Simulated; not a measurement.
# ScGa3 (Pm-3m): phonon-mediated transition temperature

Aim: the phonon-mediated transition temperature of ScGa3 (Pm-3m) at ambient pressure, over a range of μ*. The cell shown first is a relaxed one, from steps not shown here.

Method: DFT PBEsol, scalar-relativistic, plane waves, PAW; PAW set soft_1.

**Measured values to reproduce.**

For ScGa3 (Ga-flux-grown single crystal, annealed), “Type-I superconductivity in ScGa3 and LuGa3 single crystals” (2012, arxiv:1205.6836) gives, by specific heat, magnetization and resistivity: superconducting transition temperature (zero-field critical temperature) 2.1 ± 0.2 K.

Report form: the programs' logs are mostly left out.

## 1. The cell after earlier relaxation steps

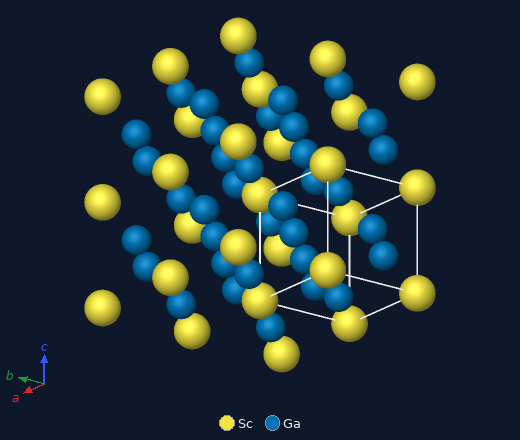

Start, viewed from a free direction; scandium yellow, gallium blue. 2×2×2 cells are drawn. Some periodic images of atoms are drawn too.

## 2. Resistivity: q 2×2×2, k 8×8×8, scattering 12×12×12

The run that gives the couplings also evaluates McMillan's and Allen and Dynes's formulas and, where asked, the Eliashberg equations, over a range of μ*.

input.yaml

```yaml
crystal:
  lattice:
    - [4.0525089626, 0.0, 0.0]
    - [0.0, 4.0525089626, 0.0]
    - [0.0, 0.0, 4.0525089626]
  atoms:
    - { symbol: Sc, position: [0.0, 0.0, 0.0] }
    - { symbol: Ga, position: [0.0, 0.5, 0.5] }
    - { symbol: Ga, position: [0.5, 0.0, 0.5] }
    - { symbol: Ga, position: [0.5, 0.5, 0.0] }
kpoints:
  mp_grid: { grid: [8, 8, 8] }
hamiltonian:
  xc: pbesol
  pseudopotentials: { kind: paw, paw: { folder: soft_1 }, xc_functional: pbe }
scf:
  occupations: { method: methfessel_paxton, width: 0.2 }
output:
  eigenvalues: true
phonons:
  method: dfpt
  qmesh: [2, 2, 2]
  temperatures: { t_max: 1000, t_step: 50 }
  qpath:
    path:
      - [[0.0, 0.0, 0.0], [0.0, 0.5, 0.0], [0.5, 0.5, 0.0], [0.0, 0.0, 0.0], [0.5, 0.5, 0.5], [0.0, 0.5, 0.0]]
      - [[0.5, 0.5, 0.5], [0.5, 0.5, 0.0]]
    npoints: 6
  electrical_resistivity:
    mesh: [12, 12, 12]
    temperatures: [20.0, 50.0, 80.0, 100.0, 150.0, 200.0, 273.0, 300.0, 400.0, 500.0, 600.0, 800.0]
  superconductivity: { mesh: [12, 12, 12] }
```

The run is started by

```sh
$ dft run input.yaml --threads 16 --pin off --max-ram 92160MiB --backend cuda --events-out ev --progress --plain --runs-dir out --max-vram 78GiB
```

The job ended after 18 s (1 × NVIDIA GB200 with 16 threads of Arm Neoverse V2, shared host; peak memory 2.6 GiB).

Numbers from this step:

| Quantity | Value |
| --- | --- |
| volume per atom | 16.64 Å³/atom |
| metallic on mesh | yes |
| gap on the k-mesh | 0 eV |
| zero point energy | 0.1136 eV/cell |
| share of imaginary modes in the plain interpolation between solved wavevectors | 0 |
| highest frequency, solved or plainly interpolated | 260.3 cm⁻¹ |
| Debye temperature (second moment) | 302 K |
| resistivity at 300 K | 10.77 μΩ cm |
| coupling constant λ | 0.4453 |
| density of states at the Fermi level | 0.7894 states/eV a spin and cell |
| log mean phonon energy ħω_log | 16.99 meV |
| transport coupling constant λ_tr | 0.4479, 0.4479, 0.4479 (xx, yy, zz) |
| Drude plasma energy | 6.911, 6.911, 6.911 eV (xx, yy, zz) |
| resistivity times mean free path | 9.608, 9.608, 9.608 × 10⁻¹⁶ Ω m² (xx, yy, zz) |
| second-moment phonon energy ħω₂ | 20.16 meV |

An empty cell: under 1 mK by a formula, or no transition down to the floor of the Eliashberg search. Transition temperatures:

```
  μ*  McMillan Tc (K)  Allen–Dynes Tc (K)  isotropic Fermi-surface Tc (K)  isotropic full bandwidth Tc (K)  anisotropic Fermi-surface Tc (K)  anisotropic full bandwidth Tc (K)  anisotropic narrow window Tc (K)
0.08             2.06                 2.1                            1.91                             1.91                              1.92                               1.92                              1.92
 0.1             1.45                1.47                             1.3                              1.3                              1.31                               1.31                              1.31
0.12            0.958               0.974                           0.834                            0.834                             0.845                              0.846                             0.845
0.13            0.757                0.77                            0.65                            0.651                             0.661                              0.661                             0.661
0.14            0.585               0.594                           0.497                            0.497                             0.506                              0.507                             0.506
0.16            0.322               0.327                           0.269                             0.27                             0.276                              0.277                             0.276
 0.2           0.0604              0.0612                               -                                -                                 -                                  -                                 -
```

## 3. Electron–phonon run: q 3×3×3, k 9×9×9, scattering 12×12×12

The next rung changes the q mesh, which sets the reach of the force constants and couplings; the k mesh of the density and its response.

input.yaml, as its differences from that of step 2:

```diff
@@ -11,3 +11,3 @@
 kpoints:
-  mp_grid: { grid: [8, 8, 8] }
+  mp_grid: { grid: [9, 9, 9] }
 hamiltonian:
@@ -21,3 +21,3 @@
   method: dfpt
-  qmesh: [2, 2, 2]
+  qmesh: [3, 3, 3]
   temperatures: { t_max: 1000, t_step: 50 }
```

It took 32 s on 1 × NVIDIA GB200 with 16 threads; peak memory 6 GiB; 3.1 min of CPU time.

Numbers from this step:

```yaml
zero_point_energy: 0.1138 eV/cell
highest_frequency_solved_or_plainly_interpolated: 258 cm⁻¹
resistivity_at_300_k: 10.76 μΩ cm
coupling_constant_lambda: 0.4457
density_of_states_at_the_fermi_level: 0.7889 states/eV a spin and cell
log_mean_phonon_energy_omega_log: 16.94 meV
transport_coupling_constant_lambda_tr: 0.4477, 0.4477, 0.4477 (xx, yy, zz)
drude_plasma_energy: 6.912, 6.912, 6.912 eV (xx, yy, zz)
resistivity_times_mean_free_path: 9.611, 9.611, 9.611 × 10⁻¹⁶ Ω m² (xx, yy, zz)
second_moment_phonon_energy_omega: 20.18 meV
```

An empty cell: under 1 mK by a formula, or no transition down to the floor of the Eliashberg search. Transition temperatures:

```csv
μ*,McMillan Tc (K),Allen–Dynes Tc (K),isotropic Fermi-surface Tc (K),isotropic full bandwidth Tc (K),anisotropic Fermi-surface Tc (K),anisotropic full bandwidth Tc (K),anisotropic narrow window Tc (K)
0.08,2.06,2.1,1.91,1.91,1.92,1.92,1.92
0.1,1.45,1.48,1.3,1.3,1.31,1.31,1.31
0.12,0.96,0.976,0.834,0.834,0.845,0.845,0.845
0.13,0.759,0.772,0.65,0.651,0.661,0.661,0.661
0.14,0.587,0.596,0.497,0.497,0.506,0.507,0.506
0.16,0.324,0.328,0.269,0.27,0.277,0.277,0.277
0.2,0.061,0.0618,-,-,-,-,-
```

For the log mean phonon energy ħω_log, step 2 gave 17.0 meV; this run, with k-mesh 9×9×9 and q mesh 3×3×3, gives 16.9 meV.

## 4. Electron–phonon run: q 3×3×3, k 12×12×12, scattering 20×20×20

The next rung changes the k mesh of the density and its response; the scattering mesh, which samples the Fermi surface.

input.yaml, as its differences from that of step 3:

```diff
@@ -11,3 +11,3 @@
 kpoints:
-  mp_grid: { grid: [9, 9, 9] }
+  mp_grid: { grid: [12, 12, 12] }
 hamiltonian:
@@ -29,4 +29,4 @@
   electrical_resistivity:
-    mesh: [12, 12, 12]
+    mesh: [20, 20, 20]
     temperatures: [20.0, 50.0, 80.0, 100.0, 150.0, 200.0, 273.0, 300.0, 400.0, 500.0, 600.0, 800.0]
-  superconductivity: { mesh: [12, 12, 12] }
+  superconductivity: { mesh: [20, 20, 20] }
```

Run time: 47 s. Hardware: 1 × NVIDIA GB200 with 16 threads; peak memory 5.9 GiB; 6.2 min of CPU time.

Numbers from this step:

- zero point energy: 0.1143 eV/cell
- highest frequency, solved or plainly interpolated: 260.9 cm⁻¹
- Debye temperature (second moment): 304 K
- resistivity at 300 K: 11.88 μΩ cm
- coupling constant λ: 0.5437
- density of states at the Fermi level: 0.9478 states/eV a spin and cell
- log mean phonon energy ħω_log: 16.68 meV
- transport coupling constant λ_tr: 0.5422, 0.5422, 0.5422 (xx, yy, zz)
- Drude plasma energy: 7.122, 7.122, 7.122 eV (xx, yy, zz)
- resistivity times mean free path: 8.748, 8.748, 8.748 × 10⁻¹⁶ Ω m² (xx, yy, zz)
- second-moment phonon energy ħω₂: 20.04 meV

Transition temperatures:

```
  μ*  McMillan Tc (K)  Allen–Dynes Tc (K)  isotropic Fermi-surface Tc (K)  isotropic full bandwidth Tc (K)  anisotropic Fermi-surface Tc (K)  anisotropic full bandwidth Tc (K)  anisotropic narrow window Tc (K)
0.08             4.08                 4.2                            3.87                             3.88                              3.88                               3.88                              3.88
 0.1             3.21                 3.3                            2.95                             2.96                              2.96                               2.97                              2.96
0.12             2.45                 2.5                            2.17                             2.18                              2.18                               2.19                              2.19
0.13              2.1                2.15                            1.84                             1.84                              1.85                               1.85                              1.85
0.14             1.79                1.82                            1.54                             1.54                              1.55                               1.55                              1.55
0.16             1.24                1.26                            1.04                             1.03                              1.05                               1.04                              1.05
 0.2            0.483               0.491                           0.393                            0.379                             0.399                              0.386                             0.394
```

The Eliashberg function α²F has structure finer than the step of the table below, so its rows give means over 2.5 meV, whole bins alone (the curve runs from 0.127 to 32.5 meV). Peaks (meV: height): α²F 10.07: 0.154, 14.40: 0.488, 15.16: 0.518, 18.48: 0.503, 20.00: 0.287, 27.65: 0.524, 29.94: 0.745; α²F tr 10.07: 0.173, 14.40: 0.609, 15.16: 0.571, 18.48: 0.510, 20.00: 0.305, 27.65: 0.504, 29.94: 0.662.

Table of Eliashberg function α²F by phonon energy; means over each step:

```csv
phonon energy (meV),α²F,α²F tr
2.5,0.00368,0.00263
5.0,0.0170,0.0143
7.5,0.0434,0.0436
10.0,0.0983,0.103
12.5,0.0615,0.0545
15.0,0.314,0.357
17.5,0.368,0.361
20.0,0.243,0.258
22.5,0.0113,0.00860
25.0,0.00227,0.00179
27.5,0.248,0.235
30.0,0.548,0.494
```

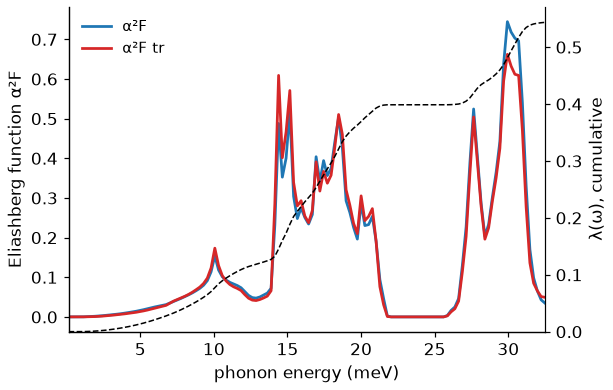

Eliashberg function α²F, plotted against phonon energy. The dashed line is the running λ.

The Eliashberg function α²F has structure finer than the step of the table below, so its rows give means over 2 meV, whole bins alone (the curve runs from 0.127 to 32.5 meV). Peaks (meV: height): α²F 10.1: 0.154, 14.4: 0.488, 15.2: 0.518, 18.5: 0.503, 20.0: 0.287, 27.6: 0.524, 29.9: 0.745; Sc 14.4: 0.0737, 27.6: 0.449, 29.9: 0.569; Ga 10.1: 0.147, 14.4: 0.414, 15.2: 0.453, 16.9: 0.386, 18.5: 0.478, 20.0: 0.275, 30.7: 0.178.

The Eliashberg function α²F by phonon energy; means over each step:

| phonon energy (meV) | α²F | Sc | Ga |
| --- | --- | --- | --- |
| 2 | 0.00210 | 3.6e-4 | 0.00175 |
| 4 | 0.0101 | 0.00168 | 0.00843 |
| 6 | 0.0250 | 0.00384 | 0.0212 |
| 8 | 0.0514 | 0.00538 | 0.0460 |
| 10 | 0.104 | 0.00570 | 0.0978 |
| 12 | 0.0668 | 0.00294 | 0.0638 |
| 14 | 0.213 | 0.0298 | 0.184 |
| 16 | 0.306 | 0.0278 | 0.278 |
| 18 | 0.398 | 0.0189 | 0.379 |
| 20 | 0.241 | 0.00993 | 0.231 |
| 22 | 0.0329 | 5.7e-4 | 0.0323 |
| 24 | 0 | 0 | 0 |
| 26 | 0.0303 | 0.0277 | 0.00261 |
| 28 | 0.319 | 0.268 | 0.0512 |
| 30 | 0.598 | 0.455 | 0.143 |

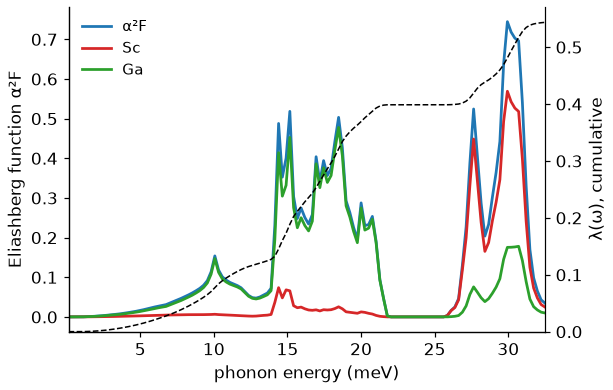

Eliashberg function α²F against phonon energy. The dashed line is the running λ.

Anisotropic full-bandwidth solution, weighted at the Fermi level. Gaps:

```
 mu*  T (K)  mean gap (meV)  5 % (meV)  95 % (meV)  mean Z
 0.1  0.741           0.455      0.431       0.475    1.53
 0.1   1.48           0.436      0.412       0.455    1.53
 0.1   2.22           0.354      0.335       0.369    1.53
 0.1   2.67            0.24      0.227        0.25    1.53
0.13  0.463           0.282      0.265       0.297    1.53
0.13  0.925            0.27      0.254       0.284    1.53
0.13   1.39           0.219      0.206        0.23    1.53
0.13   1.67           0.149       0.14       0.156    1.53
0.16   0.26           0.158      0.147       0.168    1.53
0.16  0.521           0.151      0.141       0.161    1.53
0.16  0.781           0.123      0.114        0.13    1.53
0.16  0.937          0.0832     0.0774      0.0882    1.53
```

The dTc/da2F by phonon energy:

```csv
phonon energy (meV),dTc/da2F (K/meV)
2,5.64
4,4.59
6,3.78
8,3.20
10,2.76
12,2.43
14,2.17
16,1.94
18,1.77
20,1.61
22,1.48
24,1.36
26,1.26
28,1.18
30,1.10
32,1.03
```

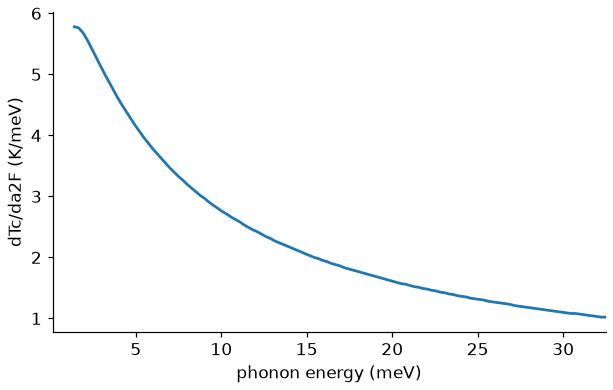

dTc/da2F, plotted against phonon energy.

Table of share of the Fermi-level states by lambda of a state:

| lambda of a state | share of the Fermi-level states |
| --- | --- |
| 0.4760 | 0.0016 |
| 0.4810 | 0 |
| 0.4860 | 0 |
| 0.4910 | 0.001 |
| 0.4960 | 0.0068 |
| 0.5010 | 0.0197 |
| 0.5050 | 0.0047 |
| 0.5100 | 0.0149 |
| 0.5150 | 0.0749 |
| 0.5200 | 0.0237 |
| 0.5250 | 0.0898 |
| 0.5300 | 0.061 |
| 0.5350 | 0.0182 |
| 0.5390 | 0.0953 |
| 0.5440 | 0.0799 |
| 0.5490 | 0.141 |
| 0.5540 | 0.0841 |
| 0.5590 | 0.109 |
| 0.5640 | 0.0695 |
| 0.5690 | 0.0107 |
| 0.5730 | 0.0579 |
| 0.5780 | 0.0268 |
| 0.5830 | 0.0033 |
| 0.5880 | 0.0071 |

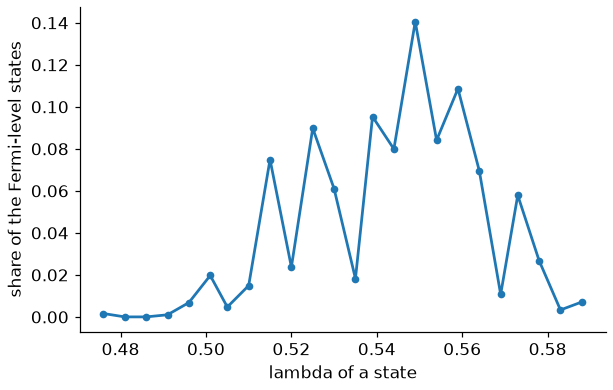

Share of the Fermi-level states against lambda of a state.

## 5. What came out

* meshes: q 3×3×3, k 12×12×12, scattering 20×20×20
* coupling constant λ: 0.544
* log mean phonon energy ħω_log: 16.7 meV
* Allen–Dynes Tc at μ* = 0.1: 3.3 K
* Allen–Dynes Tc at μ* = 0.13: 2.15 K
* anisotropic Eliashberg Tc at μ* = 0.1: 2.97 K
* anisotropic Eliashberg Tc at μ* = 0.13: 1.85 K

**Reading.** In the last run (PBEsol, q 3×3×3, k 12×12×12, scattering 20×20×20), with λ = 0.54 and ħω_log = 16.7 meV, Tc at μ* = 0.13 is 2.1 K by McMillan's formula, 2.1 K by Allen and Dynes's and 1.9 K by the anisotropic Eliashberg equations. Allen and Dynes's formula meets the measured 2.1 K at μ* near 0.13. Raising μ* from 0.10 to 0.16 lowers the Allen–Dynes value from 3.3 to 1.3 K. The mean gap at a quarter of Tc gives 2Δ/k_B Tc = 3.54, against 3.53 in weak-coupling theory. By the run's own test λ is not converged in the fine mesh: it moves by 15 % between the two finest. The run's transport test calls it not converged in the mesh; ρ(300 K) moves by 9 % in the component that moves most. λ of these runs moves by 15 to 16 % between their two finest meshes, and Tc by more, so small gaps between the runs or to the measured value rank nothing. Over the runs, λ takes the values 0.445, 0.446 and 0.544, in the order shown. μ* is a typed number, phonons are harmonic, and spin fluctuations are left out; at μ* = 0.13 McMillan's formula turns 1 % in λ into about 4.3 % in Tc.

Calculation against experiment:

```
                                                   quantity  measured  Allen–Dynes, PBEsol, q 2×2×2, fine 12×12×12  Eliashberg, PBEsol, q 2×2×2, fine 12×12×12  Allen–Dynes, PBEsol, q 3×3×3, fine 12×12×12  Eliashberg, PBEsol, q 3×3×3, fine 12×12×12  Allen–Dynes, PBEsol, q 3×3×3, fine 20×20×20  Eliashberg, PBEsol, q 3×3×3, fine 20×20×20
superconducting transition temperature (μ* = 0.13) (kelvin)       2.1                               0.77 (-63.3 %)                              0.66 (-68.5 %)                               0.77 (-63.2 %)                              0.66 (-68.5 %)                                2.15 (+2.4 %)                              1.85 (-11.9 %)
```

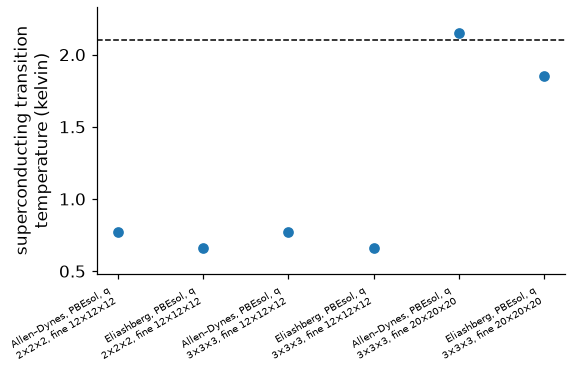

The superconducting transition temperature by level; the dashed line is the measured value.

Measured values from arxiv:1205.6836 (2012).

How well it matches: For the superconducting transition temperature, of the levels listed nearest comes Allen–Dynes, PBEsol, q 3×3×3, fine 20×20×20 (+2.4 %, good agreement) and farthest Eliashberg, PBEsol, q 2×2×2, fine 12×12×12 (-68.5 %, a clear miss). Limits of convergence are named above.

[Logs are printed without paths, hosts, clocks, repeated set-up lines and the standing remarks that a program may print on its own settings, such as how far it seeks lower states.]

[Hosts, paths, dates, database ids (printed as entryN), source tags and the programs' standing remarks are cut or masked in the printed files.]
